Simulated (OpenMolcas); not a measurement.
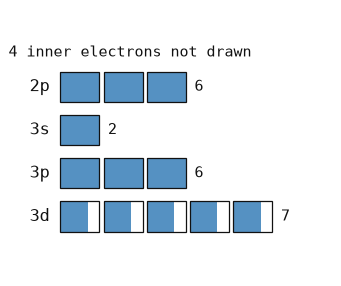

The outer shells of the leading configuration of the lowest level: a box for each of the 2l + 1 orbitals, shaded by the share of the shell that is filled, with the electron count at the right.

**Multiconfigurational calculation: Co²⁺ (part 1 of 2)**

Co²⁺, among 3 point charges of −2 e at 1.96 Å, trigonal planar (D3h), whose field is part of the energies. Computed at this level: state-averaged CASSCF, active space 7 electrons in the shell 3d, basis ANO-RCC-VDZP, DKH2 scalar Hamiltonian, spin-orbit coupling by RASSI with atomic mean-field integrals (OpenMolcas).

**The program's output (extracts)**
```
--- SEWARD ---
Basis set label: CO.ANO-RCC...5S4P2D1F.

      Electronic valence basis set:
      ------------------
      Associated Effective Charge  27.000000 au
      Associated Actual Charge     27.000000 au
      Nuclear Model: Point charge

      Shell  nPrim  nBasis  Cartesian Spherical Contaminant
         s      21       5        X
         p      15       4        X
         d      10       2                 X
         f       6       1                 X
                  Relativistic Douglas-Kroll-Hess integrals:
                    - DKH order of Hamiltonian: 2
                    - DKH order of Properties : 0
                  Atomic mean-field integrals
--- RASSCF ---
Wave function specifications:
      -----------------------------

      Number of closed shell electrons          18
      Number of electrons in active shells       7
      Max number of holes in RAS1 space          0
      Max nr of electrons in RAS3 space          0
      Number of inactive orbitals                9
      Number of active orbitals                  5
      Number of secondary orbitals              20
      Spin quantum number                      1.5
      State symmetry                             1
Orbital specifications:
      -----------------------

      Symmetry species                           1
                                                 a
      Frozen orbitals                            0
      Inactive orbitals                          9
      Active orbitals                            5
      RAS1 orbitals                              0
      RAS2 orbitals                              5
      RAS3 orbitals                              0
      Secondary orbitals                        20
      Deleted orbitals                           0
      Number of basis functions                 34
      Number of CSFs                            10
      Number of root(s) required                10
      Iter CI   SX   CI       RASSCF       Energy    max ROT     max BLB   max BLB  Level Ln srch  Step   QN
          iter iter root      energy       change     param      element    value   shift minimum  type update
 Nr of preliminary CI iterations:   1
      Total energies have been shifted. Add                -1000.00 au
        1   1    8    0  -394.16835476    0.00E+00  -8.73E-02   14  27 1  2.58E-01*  0.22   0.00    SX    NO
        2   1    8    0  -394.21657071   -4.82E-02* -4.79E-02    9  22 1  2.02E-01*  0.45   0.00    SX    NO
        3   1    8    0  -394.23507505   -1.85E-02*  2.96E-02    7  20 1 -1.12E-01*  0.28   0.00    SX    NO
        4   1    8    0  -394.24045184   -5.38E-03* -2.20E-02    9  22 1  7.70E-02*  0.39   0.00    SX    NO
        5   1    8    0  -394.24323897   -2.79E-03* -8.11E-03    7  20 1 -5.40E-02*  0.31   0.61    QN   YES
        6   1    6    0  -394.24530605   -2.07E-03*  4.74E-03   12  15 1 -5.26E-03*  0.34   1.04    QN   YES
        7   1    6    0  -394.24536520   -5.91E-05*  4.62E-03   12  15 1 -2.89E-03*  0.34   1.99    LS   YES
        8   1    6    0  -394.24538448   -1.93E-05* -8.65E-04    9  22 1  2.31E-03*  0.34   1.01    QN   YES
        9   1    5    0  -394.24538854   -4.06E-06*  1.75E-04    7  20 1  3.23E-04*  0.34   1.17    QN   YES
       10   1    4    0  -394.24538873   -1.90E-07* -7.24E-05   14  17 1 -7.91E-05   0.34   1.21    QN   YES
       11   1    4    0  -394.24538875   -1.81E-08*  1.75E-05    8  21 1 -2.91E-05   0.34   1.21    QN   YES
       12   1    3    0  -394.24538875   -1.14E-09  -1.29E-06    8  21 1 -4.87E-06   0.34   1.09    QN   YES
      Convergence after 12 iterations
       13   1    3    0  -394.24538875   -3.09E-11  -1.29E-06   13  26 1 -1.23E-06   0.34   1.09    QN   YES
      Natural orbitals and occupation numbers for root  1
      sym 1:   1.000000   1.942944   1.057056   1.942944   1.057056
      Natural orbitals and occupation numbers for root  2
      sym 1:   1.145570   1.000000   1.854430   1.854430   1.145570
      Natural orbitals and occupation numbers for root  3
      sym 1:   1.854430   1.854430   1.145570   1.000000   1.145570
::    RASSCF root number  1 Total energy:  -1394.28721345
::    RASSCF root number  2 Total energy:  -1394.28658050
::    RASSCF root number  3 Total energy:  -1394.28658050
::    RASSCF root number  4 Total energy:  -1394.27120286
::    RASSCF root number  5 Total energy:  -1394.27120286
::    RASSCF root number  6 Total energy:  -1394.25720899
::    RASSCF root number  7 Total energy:  -1394.25717638
::    RASSCF root number  8 Total energy:  -1394.19750944
::    RASSCF root number  9 Total energy:  -1394.19750944
::    RASSCF root number 10 Total energy:  -1394.14170310
--- RASSCF ---
Wave function specifications:
      -----------------------------

      Number of closed shell electrons          18
      Number of electrons in active shells       7
      Max number of holes in RAS1 space          0
      Max nr of electrons in RAS3 space          0
      Number of inactive orbitals                9
      Number of active orbitals                  5
      Number of secondary orbitals              20
      Spin quantum number                      0.5
      State symmetry                             1
Orbital specifications:
      -----------------------

      Symmetry species                           1
                                                 a
      Frozen orbitals                            0
      Inactive orbitals                          9
      Active orbitals                            5
      RAS1 orbitals                              0
      RAS2 orbitals                              5
      RAS3 orbitals                              0
      Secondary orbitals                        20
      Deleted orbitals                           0
      Number of basis functions                 34
      Number of CSFs                            40
      Number of root(s) required                40
      Iter CI   SX   CI       RASSCF       Energy    max ROT     max BLB   max BLB  Level Ln srch  Step   QN
          iter iter root      energy       change     param      element    value   shift minimum  type update
 Nr of preliminary CI iterations:   1
      Total energies have been shifted. Add                -1000.00 au
        1   1    7    0  -394.12486048    0.00E+00  -5.58E-03   11  24 1 -1.49E-02*  0.32   0.00    SX    NO
        2   1    7    0  -394.12512754   -2.67E-04*  2.90E-03    9  20 1 -1.57E-02*  0.31   0.00    SX    NO
        3   1    6    0  -394.12518867   -6.11E-05*  2.31E-03    7  22 1  7.91E-03*  0.32   0.00    SX    NO
        4   1    7    0  -394.12521714   -2.85E-05*  1.68E-03    9  20 1 -6.62E-03*  0.31   0.00    SX    NO
        5   1    6    0  -394.12523154   -1.44E-05*  7.08E-04    7  22 1  4.61E-03*  0.31   0.58    LS   YES
        6   1    5    0  -394.12524793   -1.64E-05*  1.42E-04   10  15 1  1.62E-04*  0.31   1.00    QN   YES
        7   1    5    0  -394.12524804   -1.09E-07*  1.38E-04   10  15 1  8.64E-05   0.31   1.97    LS   YES
        8   1    5    0  -394.12524808   -3.49E-08* -1.77E-05    7  22 1  3.99E-05   0.31   1.00    QN   YES
        9   1    4    0  -394.12524808   -4.47E-09  -1.31E-05    7  22 1  1.61E-05   0.31   1.55    QN   YES
      Convergence after  9 iterations
       10   1    4    0  -394.12524808   -8.06E-10  -1.31E-05    8  21 1 -1.81E-06   0.31   1.55    QN   YES
      Natural orbitals and occupation numbers for root  1
      sym 1:   1.222544   1.776919   1.111251   1.111148   1.778138
      Natural orbitals and occupation numbers for root  2
      sym 1:   1.222544   1.778138   1.111250   1.111149   1.776919
      Natural orbitals and occupation numbers for root  3
      sym 1:   1.642263   1.500000   1.178869   1.178869   1.500000
::    RASSCF root number  1 Total energy:  -1394.20112273
::    RASSCF root number  2 Total energy:  -1394.20112273
::    RASSCF root number  3 Total energy:  -1394.19833098
::    RASSCF root number  4 Total energy:  -1394.19815722
::    RASSCF root number  5 Total energy:  -1394.19709322
::    RASSCF root number  6 Total energy:  -1394.19709322
::    RASSCF root number  7 Total energy:  -1394.19360310
::    RASSCF root number  8 Total energy:  -1394.19360310
::    RASSCF root number  9 Total energy:  -1394.18792584
::    RASSCF root number 10 Total energy:  -1394.18792584
::    RASSCF root number 11 Total energy:  -1394.18498078
::    RASSCF root number 12 Total energy:  -1394.18024717
::    RASSCF root number 13 Total energy:  -1394.18024717
::    RASSCF root number 14 Total energy:  -1394.17273530
::    RASSCF root number 15 Total energy:  -1394.16922820
::    RASSCF root number 16 Total energy:  -1394.16922820
::    RASSCF root number 17 Total energy:  -1394.15892806
::    RASSCF root number 18 Total energy:  -1394.15543211
::    RASSCF root number 19 Total energy:  -1394.15543211
::    RASSCF root number 20 Total energy:  -1394.15408991
::    RASSCF root number 21 Total energy:  -1394.15396009
::    RASSCF root number 22 Total energy:  -1394.14451141
::    RASSCF root number 23 Total energy:  -1394.14432826
::    RASSCF root number 24 Total energy:  -1394.14432826
::    RASSCF root number 25 Total energy:  -1394.14008038
::    RASSCF root number 26 Total energy:  -1394.14008038
::    RASSCF root number 27 Total energy:  -1394.13460350
::    RASSCF root number 28 Total energy:  -1394.13460350
::    RASSCF root number 29 Total energy:  -1394.08249840
::    RASSCF root number 30 Total energy:  -1394.08223217
```

(Continued in part 2.) Outcome of the run: converged.

Timing: the OpenMolcas run behind this took 17 s of wall time on one thread (processor not recorded).
